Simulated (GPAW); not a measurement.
## RbBr: converging an optical spectrum

Aim: the cheapest settings that give the static response of RbBr within 1 % of the best run.

Main program and level: GPAW 26.7.0; DFT, PBE, plane-wave PAW (GPAW data sets), scalar-relativistic, RPA, optical limit.

The database entry behind the starting cell differs from later determinations by our own check (about 0.5 % short), so it need not match the best structure at ambient conditions.

## Step 1: The structure

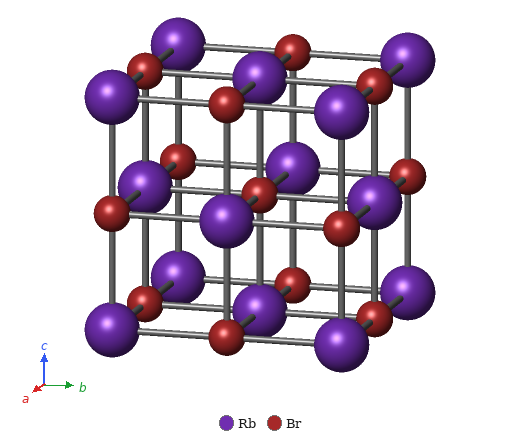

The cell as given, slightly off an axis (rubidium purple, bromine red). This picture shows the conventional cell, with its axes. Some periodic images of atoms are drawn too.

## Step 2: Ground state

First the ground state: is it a metal or has it a gap?

gs.py

```python
from ase import Atoms
from ase.dft.bandgap import bandgap
from gpaw import GPAW, PW, FermiDirac

atoms = Atoms(['Rb', 'Br'],
              cell=[[0.000000000000, 3.427000000000, 3.427000000000],
                    [3.427000000000, 0.000000000000, 3.427000000000],
                    [3.427000000000, 3.427000000000, 0.000000000000]],
              scaled_positions=[[0.000000000000, 0.000000000000, 0.000000000000],
                                [0.500000000000, 0.500000000000, 0.500000000000]],
              pbc=[True, True, True])
atoms.calc = GPAW(mode=PW(500), xc='PBE', kpts={'size': (6, 6, 6), 'gamma': True},
                  occupations=FermiDirac(0.05), maxiter=150, txt='gs.txt')
print('energy (eV)', atoms.get_potential_energy())
print('Fermi level (eV)', atoms.calc.get_fermi_level())
print('valence electrons', atoms.calc.get_number_of_electrons())
print('gap (eV)', bandgap(atoms.calc, output=None)[0])
print('direct gap (eV)', bandgap(atoms.calc, direct=True, output=None)[0])
atoms.calc.write('gs.gpw')
```

On the command line:

```console
$ OMP_NUM_THREADS=1 python gs.py
```

Numbers of over 12 decimals in the logs are rounded to 6 here.

Output:

```text
__  _  _
 | _ |_)|_||  |
 |__||  | ||/\| - 26.7.0

Versions:
  Python: 3.12.14
  ASE:    3.29.0
  Numpy:  2.5.5
  Scipy:  1.18.1
  Libxc:  7.0.0

Input parameters:
  mode=PW(ecut=500.0),
  kpts=MonkhorstPack(size=(6, 6, 6), gamma=True),
  maxiter=150,
  occupations=Occupations(name='fermi-dirac', width=0.05, fixmagmom=False),
  xc=XC(name='PBE')

Diagonalizing LCAO Hamiltonian
Converting LCAO to pw mode

[...]
|          1 |       -12.251 |     2.000 |
|          2 |        -8.578 |     2.000 |
[...]
|          7 |        -0.082 |     2.000 |
|          8 |         4.285 |     0.000 |

Gap: 4.368 eV
Transition (v -> c):
  (s=0, k=0, n=7, [0.00, 0.00, 0.00]) -> (s=0, k=0, n=8, [0.00, 0.00, 0.00])
No difference between direct/indirect transitions

--- standard output ---
energy (eV) -6.049060
Fermi level (eV) 1.657149
valence electrons 16.0
gap (eV) 4.367743
direct gap (eV) 4.367743
[key lines of the parts left out:]
Converged in 8 steps
Free energy:      -6.049060
dipole moment: (-26.243255, -26.243255, -26.243255)  # |e|*Ang
```

Wall time 4.5 s (1 thread of Arm Neoverse V2, shared host); peak memory 0.15 GiB.

There is a gap, 4.37 eV on this mesh (points off the mesh can give less), so no carriers' term is needed.

## Step 3: Bands for the response

The response needs many more empty bands than the density does.

nscf.py

```python
from ase.dft.bandgap import bandgap
from gpaw import GPAW, FermiDirac

calc = GPAW('gs.gpw').fixed_density(kpts={'size': (9, 9, 9), 'gamma': True}, nbands=76, convergence={'bands': 70},
                                    occupations=FermiDirac(0.001), txt='nscf.txt')
print('gap (eV)', bandgap(calc, output=None)[0])
print('direct gap (eV)', bandgap(calc, direct=True, output=None)[0])
print('top band over the Fermi level (eV)', min(calc.get_eigenvalues(kpt=k)[69] for k in range(len(calc.get_ibz_k_points()))) - calc.get_fermi_level())
calc.write('full.gpw', mode='all')
```

On the command line:

```console
$ OMP_NUM_THREADS=1 python nscf.py
```

Output:

```text
Diagonalizing LCAO Hamiltonian
Converting LCAO to pw mode
convergence criteria:
- Maximum integral of absolute [eigenst]ate change: 4e-08 eV^2 / valence electron
maximum number of iterations: 150

SCF iterations
|iter     |      energy | eigst |  dens |
|iter:   1||             | +4.12 |       |
|iter:   2||             | +2.91 |       |
|iter:   3||             | +1.83 |       |
[...]
|iter:  17||             | -6.72 |       |
|iter:  18||             | -7.20 |       |
|iter:  19||             | -7.44c|       |
SCF steps: 19
  __  _  _
 | _ |_)|_||  |
 |__||  | ||/\| - 26.7.0

Versions:
  Python: 3.12.14
  ASE:    3.29.0
  Numpy:  2.5.5
  Scipy:  1.18.1
  Libxc:  7.0.0

Input parameters:
  mode=PW(ecut=500.0),
  convergence={'bands': 70},
  gpts=array([25, 25, 25]),
  kpts=MonkhorstPack(size=(9, 9, 9), gamma=True),
  maxiter=150,
  nbands=76,
  occupations=Occupations(name='fermi-dirac', width=0.001, fixmagmom=False),
  parallel={},
  xc=XC(name='PBE')

--- standard output ---
gap (eV) 4.367743
direct gap (eV) 4.367743
top band over the Fermi level (eV) 43.589929
```

The job ended after 2.2 min (1 thread; peak memory 0.25 GiB).

## Step 4: Dielectric function, RPA

Local fields let the induced charge screen the field inside the cell, which as a rule lowers ε, most along directions where the density is uneven.

df.py

```python
from gpaw.response.df import DielectricFunction

df = DielectricFunction('full.gpw', frequencies={'type': 'nonlinear', 'domega0': 0.03, 'omega2': 8},
                        ecut=60,
                        eta=0.15,
                        nbands=70,
                        txt='df.txt')
for direction in ['x']:
    df.get_dielectric_function(xc='RPA', direction=direction, filename=f'df_{direction}.csv')
```

On the command line:

```console
$ OMP_NUM_THREADS=1 python df.py
```

Output:

```text
Using integrator: PointIntegrator
NonLinearFrequencyDescriptor(from 0.000 to 75.754 eV, 514 points)
Nonperiodic BCs:  [False False False]
Using integrator: PointIntegrator
NonLinearFrequencyDescriptor(from 0.000 to 75.754 eV, 514 points)
Nonperiodic BCs:  [False False False]

Calculating chi0 body with:
    Ground state adapter containing:
    Number of spins: 1
    Number of kpoints: 729
    Number of irreducible kpoints: 35
    Number of completely occupied states: 8
    Number of partially occupied states: 8

    Linear response parametrization:
    q_c: [0.0, 0.0, 0.0]
[...]
Calculating chi0 optical extensions with:
    Ground state adapter containing:
    Number of spins: 1
    Number of kpoints: 729
    Number of irreducible kpoints: 35
    Number of completely occupied states: 8
    Number of partially occupied states: 8

    Linear response parametrization:
    Number of frequency points: 514
    Planewave cutoff: 60.0
    Number of bands: 70
    Number of planewaves: 65
    Broadening (eta): 0.15
Integrating chi0 head and wings.

Symmetries of q_c:
    Direct symmetries (Uq -> q): 48
    Indirect symmetries (TUq -> q): 0
In total 48 allowed symmetries.

35 groups of equivalent kpoints. 95.198903% reduction.

Integral kind: spectral function wings
```

Run time: 11 s. Hardware: 1 thread; peak memory 0.31 GiB.

The Im ε, E ∥ x has structure finer than the step of the table below, so its rows give means over 1 eV, whole bins alone (the curve runs from 0 to 15.0 eV). Peaks (eV: height): 7.3: 2.82, 9.8: 2.71.

Values under the direct gap are tails of Lorentzian lines. The Im ε, E ∥ x by photon energy; means over each step:

```csv
photon energy (eV),"Im ε, E ∥ x"
1,0.00559
2,0.0129
3,0.0262
4,0.0922
5,0.541
6,1.13
7,2.15
8,1.51
9,1.86
10,2.36
11,1.27
12,0.805
13,0.583
14,0.460
```

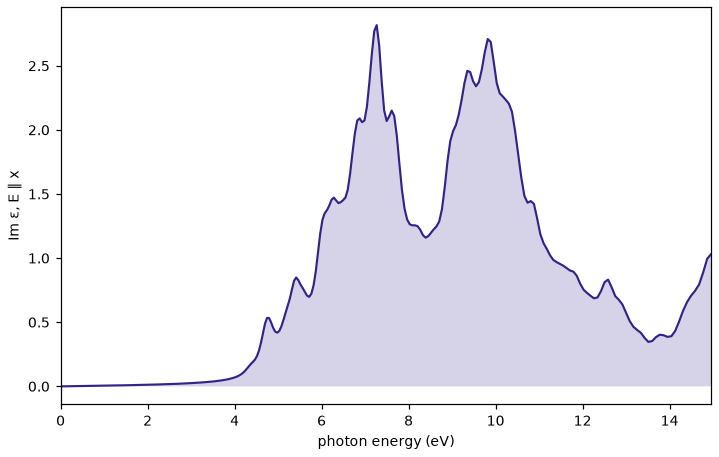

Im ε, E ∥ x, plotted against photon energy.

## Step 5: K-mesh of the sum at mesh points

A plain sum over mesh points converges slowly, because sharp features of the joint density of states are sampled at few places.

Changes to df.py since step 4:

```diff
@@ -5,3 +5,3 @@
                         eta=0.15,
-                        nbands=70,
+                        nbands=47,
                         txt='df.txt')
```

Each run of this series follows a band step on its own mesh, and only the first axis is run.

```csv
k-mesh of the sum at mesh points,"electronic dielectric constant ε∞, mean over x, y and z (by symmetry where fewer were run)",against the last (%),curve against the last (%),time,memory (GiB)
4×4×4,2.358,+0.16,22.6,18 s,0.3
5×5×5,2.353,-0.06,17.2,21 s,0.3
6×6×6,2.352,-0.07,13.4,32 s,0.3
9×9×9,2.354,+0.00,0.0,2.3 min,0.31
```

The curve's departure is the area between Im ε of a run and of the last, over the area under the last, as far as both reach. Times are for 1 thread of Arm Neoverse V2, shared host, the bands' step included.

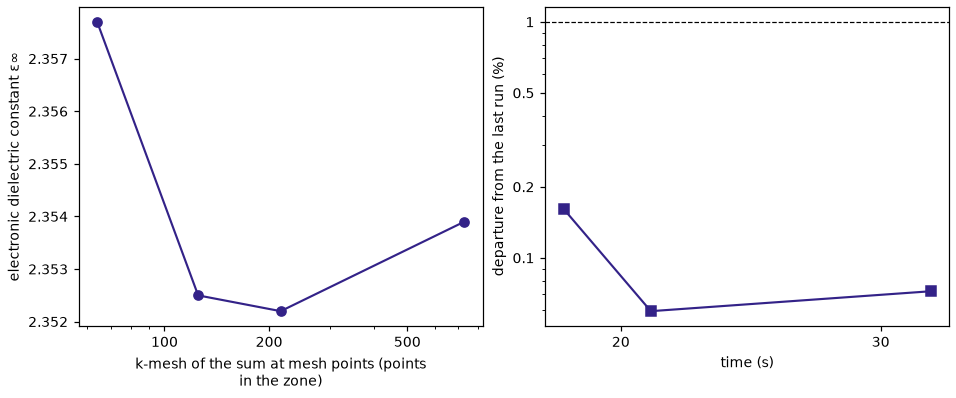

The result against the k-mesh of the sum at mesh points, and its departure from the last run against time; the dashed line marks 1 %.

The Im ε has structure finer than the step of the table below, so its rows give means over 1 eV, whole bins alone (the curve runs from 0 to 15.0 eV). Peaks (eV: height): 4×4×4 4.4: 0.595, 5.9: 2.85, 7.7: 2.71, 9.4: 2.49, 10.1: 3.13, 11.6: 1.36; 6×6×6 5.2: 1.11, 6.3: 1.96, 7.2: 3.01, 9.2: 2.80, 10.0: 2.73; 9×9×9 7.3: 2.82, 9.8: 2.71.

The runs together. Table of Im ε by photon energy; means over each step:

```csv
photon energy (eV),4×4×4,6×6×6,9×9×9
1,0.00575,0.00559,0.00559
2,0.0134,0.0129,0.0129
3,0.0291,0.0264,0.0262
4,0.218,0.110,0.0922
5,0.246,0.553,0.541
6,1.42,1.17,1.13
7,1.84,2.09,2.15
8,1.75,1.51,1.51
9,1.80,1.90,1.86
10,2.42,2.27,2.36
11,1.15,1.27,1.27
12,0.846,0.784,0.805
13,0.549,0.610,0.583
14,0.556,0.459,0.460
```

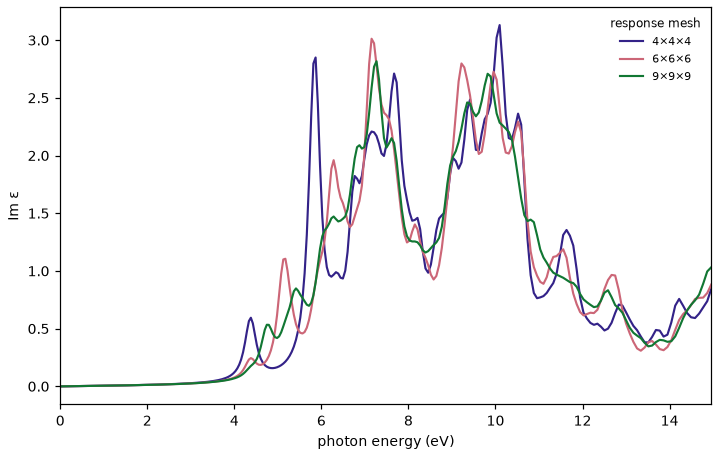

Im ε against photon energy.

Even the cheapest run, 4×4×4, lies within 1 % of the last. The curve still moves by 13 % between the last two runs.

## Step 6: Number of bands

Each empty band adds transitions at higher energy and a little to the static response.

Changes to df.py since step 5:

```diff
@@ -5,3 +5,3 @@
                         eta=0.15,
-                        nbands=47,
+                        nbands=13,
                         txt='df.txt')
```

The other runs of the series differ from it in this setting alone.

```csv
number of bands,"electronic dielectric constant ε∞, mean over x, y and z (by symmetry where fewer were run)",against the last (%),time,memory (GiB)
13 bands,2.157,-8.37,2.2 min,0.28
17 bands,2.31,-1.87,2.2 min,0.28
27 bands,2.346,-0.33,2.3 min,0.29
45 bands,2.352,-0.10,2.3 min,0.3
70 bands,2.354,+0.00,2.3 min,0.31
```

Times are for 1 thread of Arm Neoverse V2, shared host, the bands' step included.

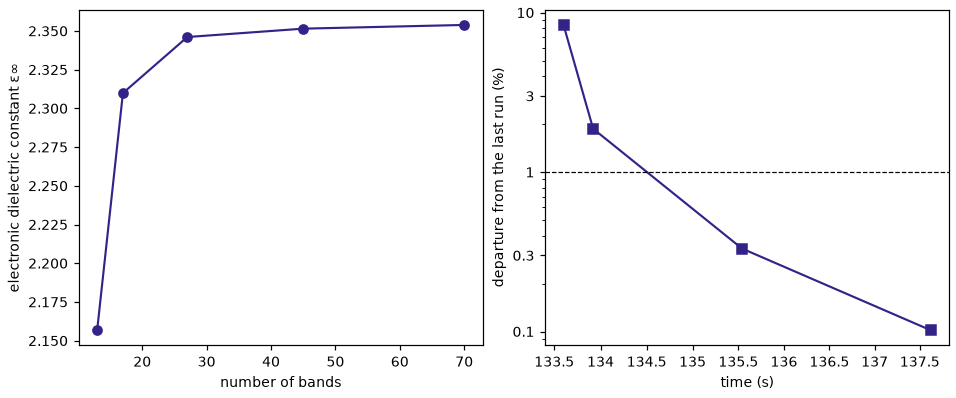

The result against the number of bands, and its departure from the last run against time; the dashed line marks 1 %.

The runs together. Table of Im ε by photon energy; read off at these points:

```csv
photon energy (eV),13 bands,27 bands,70 bands
0.0,0,0,0
0.5,0.00269,0.00266,0.00267
1.0,0.00555,0.00549,0.00552
1.5,0.00881,0.00871,0.00876
2.0,0.0128,0.0126,0.0127
2.5,0.0180,0.0178,0.0179
3.0,0.0255,0.0253,0.0254
3.5,0.0383,0.0380,0.0381
4.0,0.0699,0.0696,0.0697
```

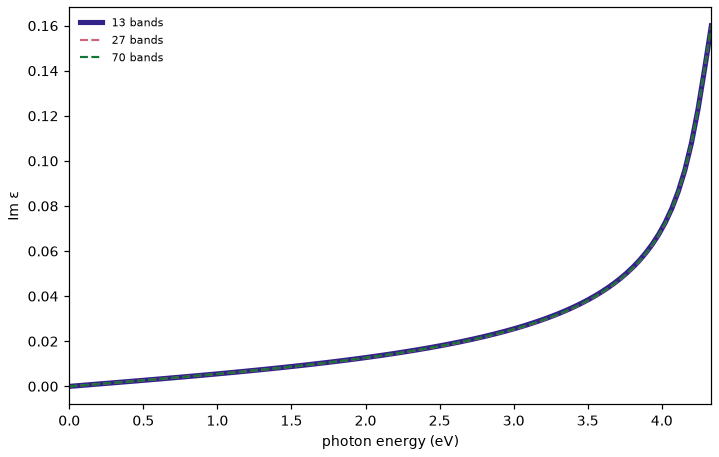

Im ε, plotted against photon energy.

From 27 bands on, the result stays within 1 % of the last run, at 96 % of its time.

## Step 7: Local-field cutoff

This series holds local fields. The dielectric matrix grows with this cutoff, and its cost grows faster.

df.py

```python
from gpaw.response.df import DielectricFunction

df = DielectricFunction('full.gpw', frequencies={'type': 'nonlinear', 'domega0': 0.03, 'omega2': 8},
                        ecut=10,
                        eta=0.15,
                        nbands=70,
                        txt='df.txt')
for direction in ['x']:
    df.get_dielectric_function(xc='RPA', direction=direction, filename=f'df_{direction}.csv')
```

The other runs of the series differ from it in this setting alone.

```csv
local-field cutoff,"electronic dielectric constant ε∞, mean over x, y and z (by symmetry where fewer were run)",against the last (%),curve against the last (%),time,memory (GiB)
10 eV,2.734,+16.60,45.8,2.3 min,0.22
20 eV,2.414,+2.95,8.0,2.3 min,0.23
40 eV,2.354,+0.41,2.1,2.3 min,0.3
60 eV,2.354,+0.38,1.5,2.3 min,0.31
100 eV,2.347,+0.07,0.2,2.5 min,0.88
150 eV,2.345,+0.00,0.0,2.9 min,2.7
```

Times are for 1 thread of Arm Neoverse V2, shared host, the bands' step included.

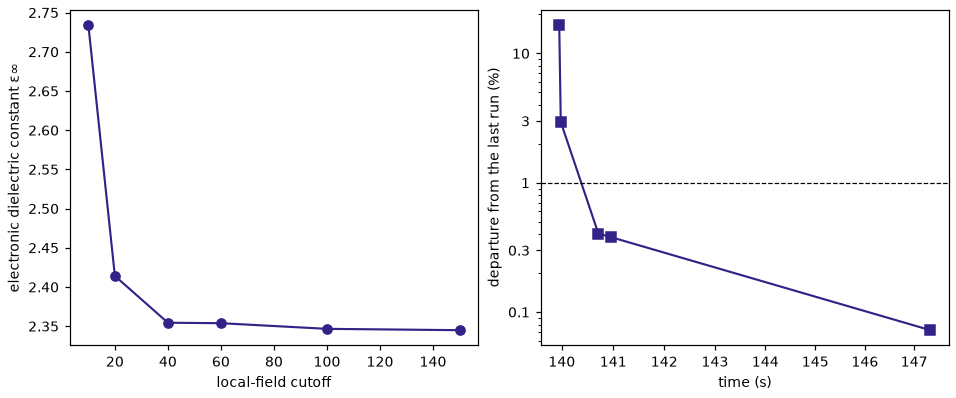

The result against the local-field cutoff, and its departure from the last run against time; the dashed line marks 1 %.

The runs together. Im ε against photon energy; read off at these points:

```csv
photon energy (eV),10 eV,60 eV,150 eV
0.00,0,0,0
0.50,0.00338,0.00267,0.00263
1.00,0.00698,0.00552,0.00543
1.50,0.0110,0.00876,0.00861
2.00,0.0159,0.0127,0.0125
2.50,0.0223,0.0179,0.0175
3.00,0.0314,0.0254,0.0248
3.50,0.0465,0.0381,0.0373
4.00,0.0827,0.0697,0.0678
4.50,0.258,0.228,0.220
5.00,0.479,0.425,0.409
5.50,0.909,0.805,0.778
6.00,1.58,1.26,1.21
6.50,1.91,1.45,1.42
7.00,2.72,2.10,2.05
7.21,3.38,2.77,2.73
7.27,3.24,2.81,2.79
7.50,2.35,2.07,2.09
8.00,1.51,1.28,1.30
8.50,1.60,1.19,1.19
9.00,2.88,1.96,1.93
9.50,3.25,2.37,2.35
9.82,3.63,2.71,2.71
10.00,3.09,2.43,2.45
10.50,2.16,1.86,1.89
11.00,1.45,1.23,1.26
11.50,1.21,0.951,0.974
12.00,1.15,0.768,0.778
12.50,1.43,0.809,0.811
13.00,0.982,0.575,0.578
13.50,0.721,0.351,0.351
14.00,1.27,0.389,0.390
14.50,2.87,0.710,0.708
14.77,3.49,0.887,0.877
```

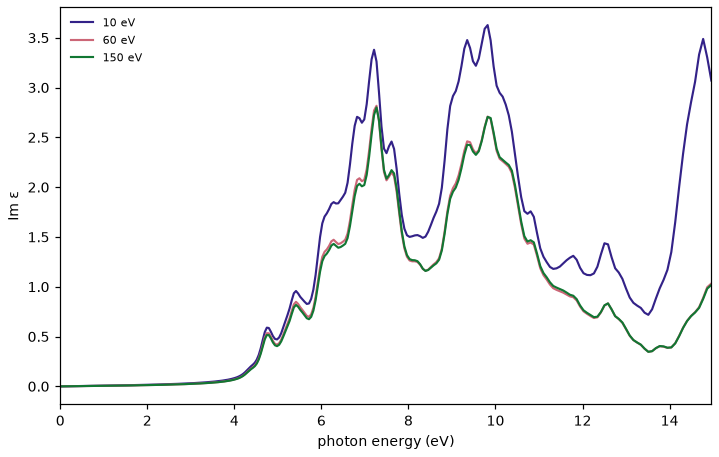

Im ε, plotted against photon energy.

From 40 eV on, the result stays within 1 % of the last run, at 82 % of its time. The whole curve is within 5 % from 40 eV on.

## Step 8: Summary of results

* k-mesh of the sum at mesh points: 4×4×4 (2.358, 18 s)
* number of bands: 27 bands (2.346, 2.3 min)
* local-field cutoff: 40 eV (2.354, 2.3 min)

**Reading.** Settings that hold the static response within 1 %: local-field cutoff: 40 eV; number of bands: 27 bands; k-mesh of the sum at mesh points: 4×4×4. The static response is most sensitive to the local-field cutoff, where the cheapest run is off by 16.6 %. For the whole curve within 5 %: local-field cutoff: 40 eV. Converging each setting alone doesn't prove that they hold together. Convergence concerns the numerics only. Excitons and phonon-assisted transitions are missing; PBE gaps are as a rule too small, which pulls the onset down and ε∞ up. The sum runs over mesh points, so small or evenly spaced maxima can still be ripples of the mesh.

[Machine, clock and banner lines and Python warnings are left out of the logs.]

[Logs are printed without paths, hosts, clocks, repeated set-up lines and the standing remarks that a program may print on its own settings, such as how far it seeks lower states.]

[Hosts, paths, dates, database ids (printed as entryN), source tags and the programs' standing remarks are cut or masked in the printed files.]
